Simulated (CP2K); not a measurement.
# OCS (carbonyl sulfide) at AM1

What is the vertical ionisation energy of OCS (carbonyl sulfide) at AM1? 

The results are computed with CP2K 2026.2.

12 further runs of the same task are left out: 10 that didn't finish, 2 set aside as unsound or not needed.

**What was measured.**

From NIST CCCBDB, for the gas: dipole moment 0.71 D.

The results are compared with them further down.

## (1) The system as given

OCS has 3 atoms, charge 0, and is taken as a singlet. As SMILES, `O=C=S`. The shape is that of a PBE0-D4/def2-TZVP optimisation.

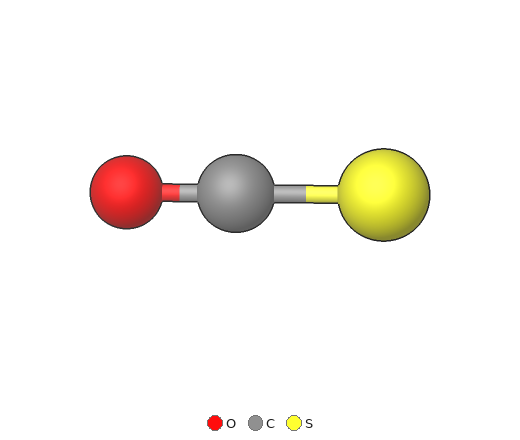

The structure, seen from a chosen angle (oxygen red, carbon grey, sulfur yellow).

## (2) The energy at AM1

run.inp reads:

```
&FORCE_EVAL
 METHOD QS
 &DFT
  &QS
   METHOD AM1
   EPS_DEFAULT 1.0E-10
   &SE
    &COULOMB
     CUTOFF [angstrom] 50
     RC_RANGE [angstrom] 0
    &END COULOMB
    &EXCHANGE
     CUTOFF [angstrom] 50
     RC_RANGE [angstrom] 0
    &END EXCHANGE
   &END SE
  &END QS
  &POISSON
   PERIODIC NONE
   POISSON_SOLVER ANALYTIC
  &END POISSON
  &SCF
   SCF_GUESS ATOMIC
   EPS_SCF 1.0E-07
   MAX_SCF 30
   &OT
    MINIMIZER DIIS
    PRECONDITIONER FULL_ALL
   &END OT
   &OUTER_SCF
    EPS_SCF 1.0E-07
    MAX_SCF 10
   &END OUTER_SCF
  &END SCF
  ! extra output
  &PRINT
   &MOMENTS
    PERIODIC F
    REFERENCE COM
    MAX_MOMENT 1
   &END MOMENTS
   &MO_CUBES
    NLUMO 1
    NHOMO -1
    WRITE_CUBE F
   &END MO_CUBES
   &HIRSHFELD OFF
   &END HIRSHFELD
  &END PRINT
 &END DFT
 ! atoms, cell and kinds
 &SUBSYS
  &CELL
   ABC 17.9 17.4 17.2
   PERIODIC NONE
  &END CELL
  &COORD
   O      0.921990     0.684410     0.582150
   C      0.096740     0.071800     0.061080
   S     -1.018720    -0.756210    -0.643230
  &END COORD
  &TOPOLOGY
   &CENTER_COORDINATES
   &END CENTER_COORDINATES
  &END TOPOLOGY
 &END SUBSYS
&END FORCE_EVAL

&GLOBAL
 PROJECT run
 RUN_TYPE ENERGY
 PRINT_LEVEL MEDIUM
&END GLOBAL
```

Started as:

```bash
$ OMP_NUM_THREADS=1 cp2k.psmp -i run.inp -o run.out
```

Log:

```text
CP2K| version string:                                       CP2K version 2026.2
[...]
 GLOBAL| Method name                                                        CP2K
[...]
 GLOBAL| Run type                                                         ENERGY
[...]
                             - Atoms:                                          3
[...]
                             - Spherical basis functions:                     12
[...]
 Number of electrons:                                                         16
[...]
     1 OT DIIS     0.15E+00    0.0     0.35687304       -21.2878296141 -2.13E+01
[...]
     7 OT DIIS     0.15E+00    0.0     0.00000005       -23.6112332796 -8.92E-13
  *** SCF run converged in     7 steps ***
  Core-core repulsion energy [eV]:                            598.01190626421328
  Core Hamiltonian energy [eV]:                             -1042.82131888844924
  Two-electron integral energy [eV]:                         -395.36983894965027
  Electronic energy [eV]:                                   -1240.50623836327441
  Total energy [eV]:                                         -642.49433209906124
  Atomic reference energy [eV]:                               641.52009695946685
  Heat of formation [kcal/mol]:                               -22.46639781613951
[...]
 SE_DIPOLE| Moment [Debye]         -0.35695184      -0.26494833      -0.22538160
 SE_DIPOLE| Derivative [a.u.]       0.00000000       0.00000000       0.00000000
 *** WARNING in qs_scf_post_se.F:140 :: Printing of MO cube files not ***
 *** implemented for Semi-Empirical method.                           ***
 ENERGY| Total FORCE_EVAL ( QS ) energy [hartree]            -23.611233279642960
[...]
```

It took 0.38 s on 1 thread of Arm Neoverse V2, shared host.

## (3) The doublet cation, same level

molecule.inp reads:

```
&global
  project_name molecule
  run_type ENERGY
  print_level MEDIUM
&end
&force_eval
  method QS
  &dft
    charge 1
    multiplicity 2
    uks T
    # Quickstep
    &qs
      method AM1
      eps_default 1.0E-10
      &se
        &coulomb
          cutoff [angstrom] 50
          rc_range [angstrom] 0
        &end
        &exchange
          cutoff [angstrom] 50
          rc_range [angstrom] 0
        &end
      &end
    &end
    # isolated system
    &poisson
      periodic NONE
      poisson_solver ANALYTIC
    &end
    &scf
      scf_guess ATOMIC
      eps_scf 1.0E-07
      max_scf 30
      &ot ON
        minimizer DIIS
        preconditioner FULL_ALL
      &end
      &outer_scf
        eps_scf 1.0E-07
        max_scf 10
      &end
    &end
    # extra output
    &print
      &moments
        periodic F
        reference COM
        max_moment 1
      &end
      &mo_cubes
        nlumo 1
        nhomo -1
        write_cube F
      &end
      &hirshfeld OFF
      &end
    &end
  &end
  # structure
  &subsys
    # vacuum box
    &cell
      abc [angstrom] 17.9 17.4 17.2
      periodic NONE
    &end
    &coord
      O      0.921990     0.684410     0.582150
      C      0.096740     0.071800     0.061080
      S     -1.018720    -0.756210    -0.643230
    &end
    &topology
      &center_coordinates
      &end
    &end
  &end
&end
```

Started as:

```bash
$ OMP_NUM_THREADS=1 cp2k.psmp -i molecule.inp -o molecule.out
```

Log:

```text
CP2K| version string:                                       CP2K version 2026.2
[...]
 GLOBAL| Method name                                                        CP2K
[...]
 GLOBAL| Run type                                                         ENERGY
[...]
                             - Atoms:                                          3
[...]
                             - Spherical basis functions:                     12
[...]
 Number of electrons:                                                          8
[...]
     1 OT DIIS     0.15E+00    0.0     0.19613314       -20.6932499884 -2.07E+01
[...]
    19 OT DIIS     0.15E+00    0.0     0.00000007       -23.2385590058 -3.78E-12
  *** SCF run converged in    19 steps ***
  Core-core repulsion energy [eV]:                            598.01190626421328
  Core Hamiltonian energy [eV]:                              -984.16421239290605
  Two-electron integral energy [eV]:                         -492.40208650314548
  Electronic energy [eV]:                                   -1230.36525564447879
  Total energy [eV]:                                         -632.35334938026551
  Atomic reference energy [eV]:                               641.52009695946685
  Heat of formation [kcal/mol]:                               211.39023776152652
[...]
 SE_DIPOLE| Moment [Debye]          1.19962558       0.89051176       0.75745903
 SE_DIPOLE| Derivative [a.u.]       0.00000000       0.00000000       0.00000000
 *** WARNING in qs_scf_post_se.F:140 :: Printing of MO cube files not ***
 *** implemented for Semi-Empirical method.                           ***
 ENERGY| Total FORCE_EVAL ( QS ) energy [hartree]            -23.238559005807662
[...]
```

Wall time 0.68 s (1 thread of Arm Neoverse V2, shared host).

## (4) What came out

At AM1:

| quantity | value |
| --- | --- |
| singlet OCS: total energy | -23.61123 Eh |
| singlet OCS: dipole moment | 0.50 D |
| singlet OCS: heat of formation | -22.5 kcal/mol |
| doublet cation: total energy | -23.23856 Eh |
| doublet cation: heat of formation | 211.4 kcal/mol |
| vertical ionisation energy (to the doublet cation) | 10.141 eV |

Removing an electron at fixed nuclei costs 10.14 eV (234 kcal/mol). The measured dipole moment is 0.71 D (NIST CCCBDB); the computed value is 0.21 D (30 %) too low.
